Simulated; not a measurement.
# NbC (Niobocarbide, Fm-3m): a volume series of phonon spectra, part 2 of 4

Wanted: mode Grüneisen parameters of NbC (Niobocarbide) and a free-energy fit over volumes.

DFT LDA, scalar-relativistic, plane waves, PAW; PAW set soft_1.

So far. Step 2 (A first coarse run): The start is under -8.9 GPa at this level and looks like a metal on this mesh.

### Step 4. Relaxation

Phonons are second derivatives about a minimum, so cell and atoms are relaxed first, inside the symmetry of the start.

input.yaml reads:

```yaml
crystal:
  lattice:
    - [0.0, 2.2141488728, 2.2141488728]
    - [2.2141488728, 0.0, 2.2141488728]
    - [2.2141488728, 2.2141488728, 0.0]
  atoms:
    - { symbol: Nb, position: [0.0, 0.0, 0.0] }
    - { symbol: C, position: [0.5, 0.5, 0.5] }
kpoints:
  mp_grid: { grid: [16, 16, 16] }
hamiltonian:
  xc: lda
  pseudopotentials: { kind: paw, paw: { folder: soft_1 }, xc_functional: pbe }
scf:
  occupations: { method: gaussian, width: 0.1 }
  lower_state_search: "off"
output:
  forces: true
  stress: true
  eigenvalues: true
  write_density: true
  write_potential: true
  elf: true
  volumetric_format: npy
relax:
  adjacent_minimum: "off"
  f_tol: 0.005
  max_steps: 80
  cell: { stress_tol: 0.05 }
```

Launch:

```bash
dft run input.yaml --threads 8 --pin off --max-ram 16384MiB --backend cpu --events-out ev --progress --plain --runs-dir out
```

Numbers of over 12 decimals in the logs are rounded to 6 here.

Log:

```text
[...]
Crystal: 2 atoms, lattice volume = 21.710 Å³
Basis set: ecut = 420 eV, 411 PW (Γ)
Bands: 13, of which v1, the nominal top of the filled ones, is band 9 counted from 1 (8 counted from 0)
Symmetry: 48 space group operations
[...]
k-points: 145 of 4096
[...]
SCF iter   1: F=—  HF=-4689.125803 eV  |F-HF|=—  |Δ(HF+E_count)|=         —  Δρ=1.68e-1  dr2=8.72e0  ethr=3.10e-3  ⟨swp⟩=5.0  Hψ=9174  notcnv=0
[...]
SCF iter   7: F=-4686.868574 eV  HF=-4686.868574 eV  |F-HF|=4.55e-10  |Δ(HF+E_count)|=   1.69e-8  Δρ=3.29e-6  dr2=1.51e-9  ethr=5.88e-10  ⟨swp⟩=9.7  Hψ=11966  notcnv=0
SCF 1 converged in 7 iterations: F = -4686.868574 eV  dr2 = 1.51e-9
[...]
relax step   1: F+E_penalty+E_count = -4686.86857356 eV  Δ(F+E_penalty+E_count) = +0.000e0 eV  max|allowed force component| = 5.193e-30 eV/Å  Δτ_max = 0.0000 Å  P = -0.296 GPa  Ω = 21.710 Å³  (7 SCF iters, dr2 threshold 1.00e-7 eV, accepted)
Crystal: 2 atoms, lattice volume = 21.681 Å³
[...]
SCF iter   6: F=-4686.868618 eV  HF=-4686.868618 eV  |F-HF|=9.09e-13  |Δ(HF+E_count)|=  2.73e-12  Δρ=5.99e-8  dr2=9.58e-13  ethr=1.00e-12  ⟨swp⟩=4.0  Hψ=7460  notcnv=0
SCF 2 converged in 6 iterations: F = -4686.868618 eV  dr2 = 9.58e-13
relax step   2: F+E_penalty+E_count = -4686.86861844 eV  Δ(F+E_penalty+E_count) = -4.488e-5 eV  max|allowed force component| = 2.925e-30 eV/Å  Δτ_max = 0.0000 Å  P = +0.141 GPa  Ω = 21.681 Å³  energy of the carried Pulay correction = +3.109e-5 eV  (6 SCF iters, dr2 threshold 2.00e-7 eV, accepted)
Crystal: 2 atoms, lattice volume = 21.690 Å³
[...]
SCF iter   6: F=-4686.868612 eV  HF=-4686.868612 eV  |F-HF|=0.00e0  |Δ(HF+E_count)|=  2.73e-12  Δρ=2.16e-8  dr2=1.18e-13  ethr=1.00e-12  ⟨swp⟩=3.5  Hψ=6614  notcnv=0
SCF 3 converged in 6 iterations: F = -4686.868612 eV  dr2 = 1.18e-13
relax step   3: F+E_penalty+E_count = -4686.86861244 eV  Δ(F+E_penalty+E_count) = +6.007e-6 eV  max|allowed force component| = 3.846e-30 eV/Å  Δτ_max = 0.0000 Å  P = -0.000 GPa  Ω = 21.690 Å³  energy of the carried Pulay correction = +2.107e-5 eV  (6 SCF iters, accepted)
[...]
SCF iter   1: F=—  HF=-4686.868605 eV  |F-HF|=—  |Δ(HF+E_count)|=         —  Δρ=1.30e-6  dr2=2.13e-10  ethr=2.91e-8  ⟨swp⟩=3.2  Hψ=15061  notcnv=0
eigensolver tolerance schedule: the retry pair's looser diagonalisation over-reported the residual by 23143.26 of it (diagonalisation noise at 0.28 of the residual, at the tolerance the schedule requests for it); recorded, not acted on — ethr = c·dr2/N_el stays at c = 1.0e-1
[...]
SCF iter   2: F=—  HF=-4686.868604 eV  |F-HF|=—  |Δ(HF+E_count)|=   6.76e-7  Δρ=5.79e-7  dr2=1.78e-11  ethr=1.26e-12  ⟨swp⟩=2.9  Hψ=3909  notcnv=0
[...]
SCF iter   7: F=-4686.868604 eV  HF=-4686.868604 eV  |F-HF|=9.09e-13  |Δ(HF+E_count)|=    0.00e0  Δρ=7.45e-10  dr2=1.23e-16  ethr=1.00e-12  ⟨swp⟩=1.8  Hψ=4694  notcnv=0
SCF 4 converged in 7 iterations: F = -4686.868604 eV  dr2 = 1.23e-16
relax step   4: F+E_penalty+E_count = -4686.86860383 eV  Δ(F+E_penalty+E_count) = +8.606e-6 eV  max|allowed force component| = 2.104e-30 eV/Å  Δτ_max = 0.0000 Å  P = -0.002 GPa  Ω = 21.690 Å³  stress off target by 1.53e-3 GPa  SCF on the basis re-selected at this cell (its energy is not comparable with the rows above)  (7 SCF iters)
[...]
SCF converged after 7 iterations
Free energy (F): -4686.868604 eV
[...]
Internal energy: -4686.865032 eV  (E = F + TS)
E sigma→0 (E₀):  -4686.866818 eV
Entropy (-TS):   -0.003571 eV (-1.786 meV/atom)
Fermi energy:    19.111645 eV
[...]
--- Stress (GPa, compression-positive) ---
       -0.001532      -0.000000      -0.000000
       -0.000000      -0.001532       0.000000
       -0.000000      -0.000000      -0.001532
  P = ⅓ Tr σ = -0.0015 GPa (-0.015 kbar)
--- Band table (eV; the first three rows and the last of 145) ---
  k-point 0: bands = [... 5 lower, 17.7524, 17.7524, 17.7524, 18.9001, 18.9001, 18.9001, 19.5130, 19.5130]
  k-point 1: bands = [... 5 lower, 17.2873, 17.5896, 17.5896, 18.3017, 18.3017, 19.1751, 20.4776, 20.4776]
  k-point 2: bands = [... 5 lower, 16.3961, 16.7928, 16.7928, 18.3716, 18.3716, 19.5686, 21.8038, 21.8038]
  k-point 144: bands = [... 5 lower, 14.3861, 14.7012, 14.7012, 20.7188, 20.7188, 22.5283, 24.5471, 24.8879]
--- Relaxed structure (3 steps of the walk, 3 accepted, 1 SCFs on fresh bases) ---
[...]
cell:  # Å, volume = 21.6903 Å³
    - [0, 2.213495, 2.213495]
    - [2.213495, 0, 2.213495]
    - [2.213495, 2.213495, 0]
  atoms:
    - { symbol: Nb, position: [0, 0, 0] }
    - { symbol: C, position: [0.5, 0.5, 0.5] }
```

The job ended after 2.3 s (8 threads of Arm Neoverse V1, shared host; peak memory 0.36 GiB; 13 s of CPU time).

Little changed from the start: no atom moved by 0.005 Å and no cell edge by 0.1 %.

Numbers from this step:

```
pressure : -0.001532 GPa
```

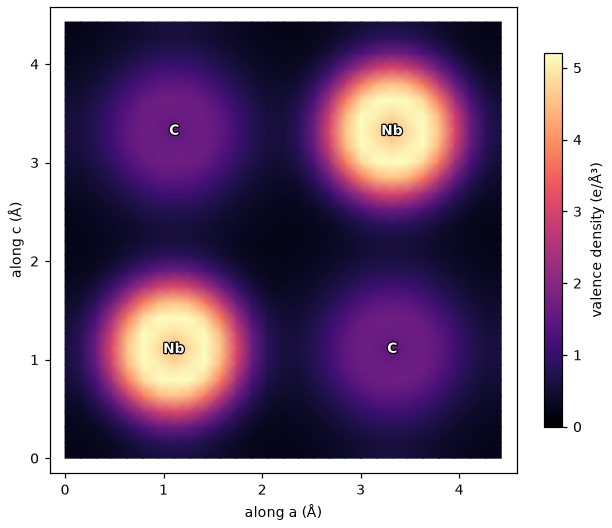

Valence density in the ac plane of the conventional cell at fractional y = 0.000, with atoms of Nb and C within 0.2 Å of it. It is the smooth field of the valence electrons, not physical close to the nuclei. The map starts off the cell's origin, so that atoms lie inside it.

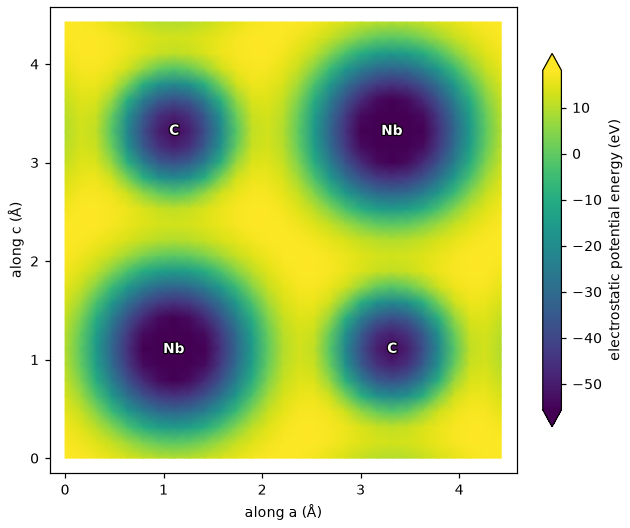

Electrostatic potential energy in the ac plane of the conventional cell at fractional y = 0.000, with atoms of Nb and C within 0.2 Å of it. With pseudopotentials it is smooth inside the atoms' cores, unlike the true potential. The map starts off the cell's origin, so that atoms lie inside it.

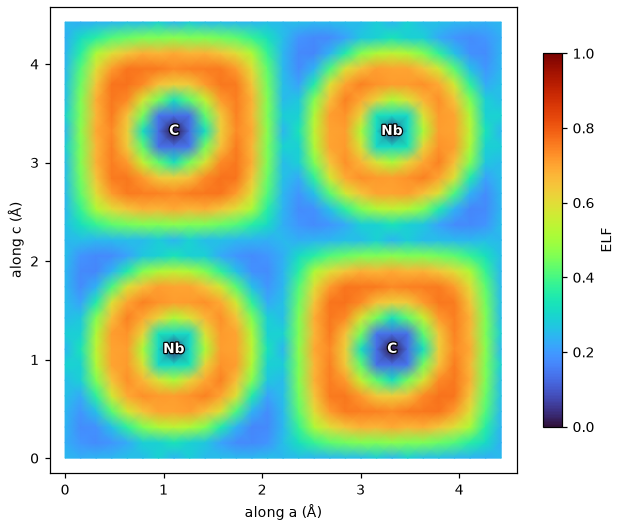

ELF in the ac plane of the conventional cell at fractional y = 0.000, with atoms of Nb and C within 0.2 Å of it. It is the smooth field of the valence electrons, not physical close to the nuclei. The map starts off the cell's origin, so that atoms lie inside it.

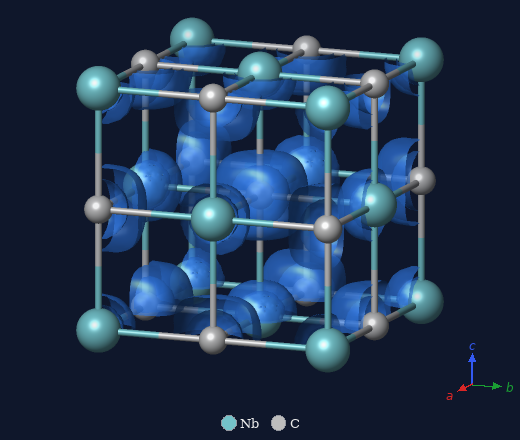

Surface of ELF = 0.7.

### Step 5. Tight relaxation

The thresholds are tightened for a last relaxation ahead of the phonons, and where mesh or smearing change with them the cell follows.

input.yaml, the sections that differ from step 4:

```yaml
crystal:
  lattice:
    - [0.0, 2.213495201, 2.213495201]
    - [2.213495201, 0.0, 2.213495201]
    - [2.213495201, 2.213495201, 0.0]
  atoms:
    - { symbol: Nb, position: [0.0, 0.0, 0.0] }
    - { symbol: C, position: [0.5, 0.5, 0.5] }
scf:
  occupations: { method: methfessel_paxton, width: 0.2 }
  lower_state_search: "off"
output:
  forces: true
  stress: true
  eigenvalues: true
relax:
  adjacent_minimum: "off"
  f_tol: 0.001
  max_steps: 60
  cell: { stress_tol: 0.01 }
# kpoints, hamiltonian: as in step 4
```

Log:

```text
[...]
Crystal: 2 atoms, lattice volume = 21.690 Å³
Basis set: ecut = 420 eV, 411 PW (Γ)
Bands: 13, of which v1, the nominal top of the filled ones, is band 9 counted from 1 (8 counted from 0)
Symmetry: 48 space group operations
[...]
k-points: 145 of 4096
[...]
k-point 144: bands = [... 5 lower, 14.3873, 14.7025, 14.7025, 20.7203, 20.7203, 22.5300, 24.5490, 24.8900, ... 4 higher]
--- Relaxed structure (2 steps of the walk, 2 accepted, 1 SCFs on fresh bases) ---
[...]
cell:  # Å, volume = 21.6888 Å³
    - [0, 2.213445, 2.213445]
    - [2.213445, 0, 2.213445]
    - [2.213445, 2.213445, 0]
  atoms:
    - { symbol: Nb, position: [0, 0, 0] }
    - { symbol: C, position: [0.5, 0.5, 0.5] }
[key lines of the parts left out:]
SCF converged after 4 iterations
Free energy (F): -4686.866818 eV
Fermi energy:    19.119379 eV
P = ⅓ Tr σ = 0.0073 GPa (0.073 kbar)
```

It took 1.8 s on 8 threads; peak memory 0.36 GiB; 11 s of CPU time.

Little changed from the start: no atom moved by 0.005 Å and no cell edge by 0.1 %.

Numbers from this step:

```
pressure        : 0.007289 GPa
volume per atom : 10.84 Å³/atom
```

The residual pressure is 0.0073 GPa, small enough for phonons.

### Step 6. Lattice dynamics at this volume, V/V0 1

Phonons at this volume give one point of F(V, T); meshes stay fixed along the series.

input.yaml, the sections that differ from step 5:

```yaml
crystal:
  lattice:
    - [0.0, 2.2134451452, 2.2134451452]
    - [2.2134451452, 0.0, 2.2134451452]
    - [2.2134451452, 2.2134451452, 0.0]
  atoms:
    - { symbol: Nb, position: [0.0, 0.0, 0.0] }
    - { symbol: C, position: [0.5, 0.5, 0.5] }
output:
  eigenvalues: true
phonons:
  method: dfpt
  qmesh: [4, 4, 4]
  temperatures: { t_max: 1000, t_step: 50 }
  qpath:
    path:
      - [[0.0, 0.0, 0.0], [0.5, 0.0, 0.5], [0.625, 0.25, 0.625]]
      - [[0.375, 0.375, 0.75], [0.0, 0.0, 0.0], [0.5, 0.5, 0.5], [0.5, 0.25, 0.75], [0.5, 0.0, 0.5]]
    npoints: 10
# kpoints, hamiltonian, scf: as in step 5
# relax: removed
```

Log:

```text
[...]
Crystal: 2 atoms, lattice volume = 21.689 Å³
Basis set: ecut = 420 eV, 411 PW (Γ), exchange–correlation on 48×48×48 points (8 copies of the dense FFT grid, shifted against one another)
Bands: 13, of which v1, the nominal top of the filled ones, is band 9 counted from 1 (8 counted from 0)
Symmetry: 48 space group operations
k-points: 145 of 4096
[...]
SCF iter   1: F=—  HF=-4689.125392 eV  |F-HF|=—  |Δ(HF+E_count)|=         —  Δρ=1.68e-1  dr2=8.71e0  ethr=3.10e-3  ⟨swp⟩=5.0  Hψ=20244  notcnv=0  defer=1
[...]
SCF iter   9: F=-4686.866818 eV  HF=-4686.866818 eV  |F-HF|=3.64e-12  |Δ(HF+E_count)|=  1.82e-12  S|Δr|=    0.00e0  Δρ=1.16e-7  dr2=4.10e-12  ethr=1.00e-12  ⟨swp⟩=10.4  Hψ=12355  notcnv=0
SCF 1 converged in 9 iterations: F = -4686.866818 eV  dr2 = 4.10e-12
[...]
phonons: the bands overlap, so this run is a metal and interpolates without the dipole-dipole term. If the crystal is really an insulator or semiconductor, its LO-TO splitting is missing
NSCF: frozen V_eff on 145 k-points
[...]
DFPT response loops at q = (0, 0, 0) (fractional): preconditioner auto → Kerker (q_TF=auto, 2.620 Å⁻¹) (partly filled bands, converged f_vac=0.000); β = 1.00, the filter's whole step (`scf.mixing.beta` (0.50) is not read by the response loops under this deck's `scf.mixing.preconditioner`; to damp them name `kerker` or `kerker_dos`, under which they read `scf.mixing.beta`, and type it under 1.00, their step now; both keys bind the ground state too); Broyden in place of MSR1
[...]
SCF converged after 9 iterations
[...]
Free energy (F): -4686.866818 eV
[...]
Internal energy: -4686.866613 eV  (E = F + TS)
E sigma→0 (E₀):  -4686.866767 eV
Entropy (-TS):   -0.000205 eV (-0.103 meV/atom)
Fermi energy:    19.119378 eV
[...]
--- Band table (eV; the first three rows and the last of 145) ---
  k-point 0: bands = [... 5 lower, 17.7537, 17.7537, 17.7537, 18.9015, 18.9015, 18.9015, 19.5144, 19.5144, ... 4 higher]
  k-point 1: bands = [... 5 lower, 17.2885, 17.5909, 17.5909, 18.3031, 18.3031, 19.1765, 20.4791, 20.4791, ... 4 higher]
  k-point 2: bands = [... 5 lower, 16.3973, 16.7940, 16.7940, 18.3729, 18.3729, 19.5700, 21.8054, 21.8054, ... 4 higher]
  k-point 144: bands = [... 5 lower, 14.3873, 14.7025, 14.7025, 20.7203, 20.7203, 22.5300, 24.5490, 24.8900, ... 4 higher]
--- Phonons (Γ-DFPT): 2 representative perturbations + reference (Σ response iterations 6) ---
  ASR residual: 8.579e-5 → 0.000e0 eV/Å²; symmetrization residual: 1.154e-6 eV/Å²
  ASR residual per site (eV/Å²): 8.58e-5 2.11e-5
  Γ frequencies (cm⁻¹): 0.00 0.00 0.00 554.57 554.57 554.57
--- Phonons (arbitrary-q DFPT): 8 irreducible q on the 4×4×4 mesh ---
  q = [0.0000, 0.0000, 0.0000] (star 1, of the zone-centre solve; hermiticity 1.92e-7, symmetrization 7.34e-14): -0.00 0.00 0.00 554.57 554.57 554.57
  q = [0.0000, 0.0000, 0.2500] (star 8, 2 solved perturbations on 2176 of 4096 k-point pairs; hermiticity 1.04e-7, symmetrization 3.42e-14): 147.03 147.03 225.93 580.47 580.47 631.32
[...]
q = [0.0000, 0.2500, 0.2500] (star 6, 4 solved perturbations in 3616 linear systems a pass and spin channel, the states on 1160 of 4096 k-point pairs; hermiticity 1.70e-7, symmetrization 1.62e-14): 158.60 158.60 209.22 555.30 555.30 639.24
[...]
sum rule: each row above includes the acoustic sum rule's correction from the zone centre's row sums; it moved no ω² by more than (0.69 cm⁻¹)²
  mesh force constants: q→R imaginary residual 3.01e-18; ASR residual 8.579e-5 → 0.000e0 eV/Å²; symmetrization residual 1.066e-14 eV/Å²
  interpolated dispersion: 62 rows × 6 modes
  density of states and harmonic sums: on the 24×24×24 q-mesh, interpolated from the force constants of a 4×4×4 supercell (no non-analytic term)
  largest difference from the sums on the solved wave vectors: F 8.03e-3 eV, S 1.21e-5 and C_V 4.02e-6 eV/K
  zero-point energy: 0.146244 eV/cell   skipped modes (ω ≤ 0): 3   left out of the sums: 3.62e-5 of the cell's modes: C_V's classical limit lies that fraction below 3 k_B per atom; for a crystal, a wire or a layer, F and S can be off by more, and a phonons.interpolated_qmesh denser along its periods is the remedy for the sampling
```

Elapsed: 2.3 min, on 8 threads; peak memory 3.2 GiB; 17 min of CPU time.

This step gave:

```yaml
gamma_frequencies: 0, 0, 0, 554.6, 554.6, 554.6 cm⁻¹ (negative: imaginary)
lowest_frequency_on_the_path: 0 cm⁻¹
zero_point_energy: 0.1462 eV/cell
point_group: m-3m
highest_frequency: 665.0 cm⁻¹
debye_temperature_from_the_second_moment: 824 K
```

No LO-TO term. Phonon branches along the path, in cm⁻¹:

| point | branch 1 | branch 2 | branch 3 | branch 4 | branch 5 | branch 6 |
| --- | --- | --- | --- | --- | --- | --- |
| Γ | 0 | 0 | 0 | 555 | 555 | 555 |
| X | 211 | 211 | 247 | 570 | 570 | 605 |
| U | 193 | 232 | 238 | 573 | 586 | 605 |
| jump to K | 193 | 232 | 238 | 573 | 586 | 605 |
| Γ | 0 | 0 | 0 | 555 | 555 | 555 |
| L | 116 | 116 | 157 | 606 | 606 | 665 |
| W | 193 | 231 | 231 | 564 | 564 | 613 |
| X | 211 | 211 | 247 | 570 | 570 | 605 |

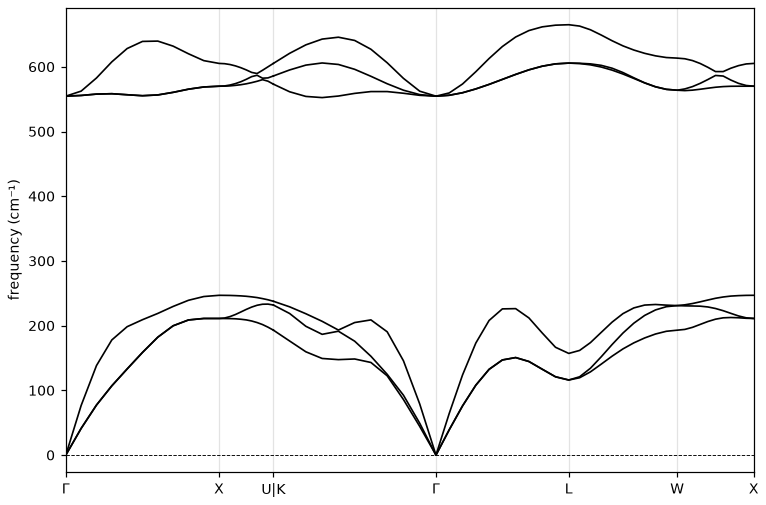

Phonon branches along the path.

The phonon density of states has structure finer than the step of the table below, so its rows give means over 50 cm⁻¹, whole bins alone (the curve runs from 5 to 665 cm⁻¹). Peaks (cm⁻¹: height): 215.0: 0.0388, 565.0: 0.0498, 635.0: 0.0230.

Tetrahedra on 24 24 24, mean over bins of 10 cm⁻¹. The phonon density of states by wavenumber; means over each step:

| wavenumber (cm⁻¹) | phonon density of states (1/cm⁻¹/cell) |
| --- | --- |
| 50 | 2.4e-4 |
| 100 | 0.00165 |
| 150 | 0.0177 |
| 200 | 0.0304 |
| 250 | 0.00993 |
| 300 | 0 |
| 350 | 0 |
| 400 | 0 |
| 450 | 0 |
| 500 | 0 |
| 550 | 0.0173 |
| 600 | 0.0310 |

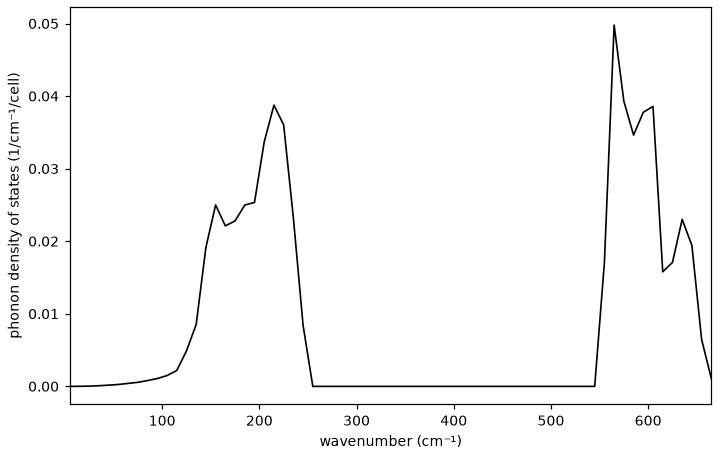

Phonon density of states against wavenumber.

Harmonic. Thermo, by row:

| T (K) | F_vib (meV/atom) | S (J/mol-atom/K) | C_V (J/mol-atom/K) |
| --- | --- | --- | --- |
| 0 | 73.12 | 0 | 0 |
| 50 | 73.07 | 0.501 | 1.854 |
| 100 | 72.11 | 3.488 | 7.113 |
| 150 | 69.36 | 7.109 | 10.85 |
| 200 | 64.75 | 10.66 | 13.91 |
| 250 | 58.34 | 14.04 | 16.35 |
| 300 | 50.24 | 17.19 | 18.2 |
| 350 | 40.57 | 20.11 | 19.57 |
| 400 | 29.44 | 22.79 | 20.6 |
| 450 | 16.98 | 25.27 | 21.38 |
| 500 | 3.29 | 27.55 | 21.97 |
| 550 | -11.54 | 29.66 | 22.43 |
| 600 | -27.43 | 31.63 | 22.8 |
| 650 | -44.31 | 33.47 | 23.09 |
| 700 | -62.1 | 35.19 | 23.33 |
| 750 | -80.76 | 36.81 | 23.52 |
| 800 | -100.2 | 38.33 | 23.69 |
| 850 | -120.5 | 39.77 | 23.82 |
| 900 | -141.4 | 41.14 | 23.94 |
| 950 | -163.1 | 42.43 | 24.04 |
| 1000 | -185.4 | 43.67 | 24.12 |

The modes has structure finer than the step of the table below, so its rows give means over 25 cm⁻¹, whole bins alone (the curve runs from -10 to 695 cm⁻¹). Peaks (cm⁻¹: height): C 566.3: 0.0440, 601.7: 0.0407, 637.2: 0.0229; Nb 211.6: 0.0371.

Phonopy on the run's constants, 21x21x21 mesh, Gaussian sigma 5.0 cm⁻¹. Table of modes by wavenumber; means over each step; values in 1/cm⁻¹/cell:

| wavenumber (cm⁻¹) | C | Nb |
| --- | --- | --- |
| 25 | 6.7e-6 | 5.0e-5 |
| 50 | 2.5e-5 | 1.9e-4 |
| 75 | 6.1e-5 | 5.2e-4 |
| 100 | 1.3e-4 | 0.00125 |
| 125 | 2.4e-4 | 0.00525 |
| 150 | 4.3e-4 | 0.0200 |
| 175 | 3.8e-4 | 0.0228 |
| 200 | 5.1e-4 | 0.0296 |
| 225 | 5.8e-4 | 0.0320 |
| 250 | 7.6e-5 | 0.00597 |
| 275 | 0 | 1.4e-6 |
| 300 | 0 | 0 |
| 325 | 0 | 0 |
| 350 | 0 | 0 |
| 375 | 0 | 0 |
| 400 | 0 | 0 |
| 425 | 0 | 0 |
| 450 | 0 | 0 |
| 475 | 0 | 0 |
| 500 | 0 | 0 |
| 525 | 2.3e-6 | 0 |
| 550 | 0.0123 | 7.4e-4 |
| 575 | 0.0384 | 0.00125 |
| 600 | 0.0347 | 3.3e-4 |
| 625 | 0.0187 | 9.5e-5 |
| 650 | 0.0130 | 3.0e-5 |
| 675 | 5.0e-4 | 2.6e-7 |

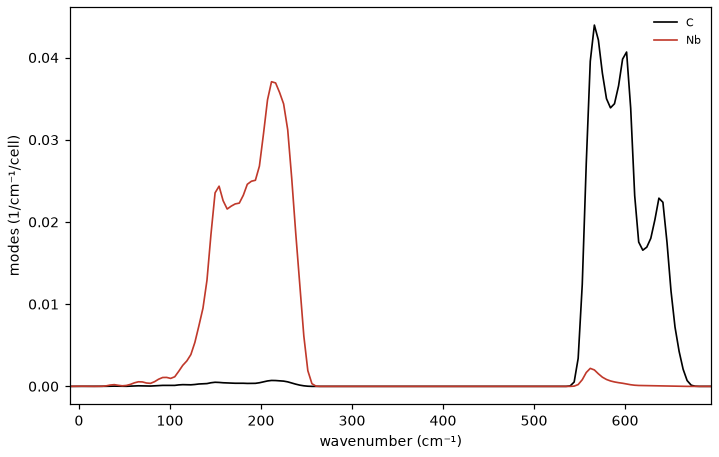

Modes, plotted against wavenumber.

No LO-TO term. The modes at Γ (shares of kinetic energy by element, %):

| mode | frequency (cm⁻¹) | symmetry | Nb % | C % |
| --- | --- | --- | --- | --- |
| 1 | 0.0 | T1u | 89 | 11 |
| 2 | 0.0 | T1u | 89 | 11 |
| 3 | 0.0 | T1u | 89 | 11 |
| 4 | 554.6 | T1u | 11 | 89 |
| 5 | 554.6 | T1u | 11 | 89 |
| 6 | 554.6 | T1u | 11 | 89 |

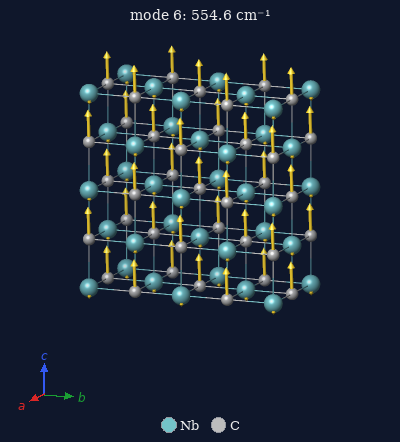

Displacement patterns of mode 6 at Γ; arrows are exaggerated. 1×2×2 conventional cells are drawn. Some periodic images of atoms are drawn too.

No mode is imaginary beyond numerical noise at the solved wavevectors.

(Continued in part 3 of 4.)

[Logs are printed without paths, hosts, clocks, repeated set-up lines and the standing remarks that a program may print on its own settings, such as how far it seeks lower states.]

[Hosts, paths, dates, database ids (printed as entryN), source tags and the programs' standing remarks are cut or masked in the printed files.]

[A step with changed settings may run another functional than the one named; its input shows which.]

[Of the runs on displaced cells, only some may be shown.]
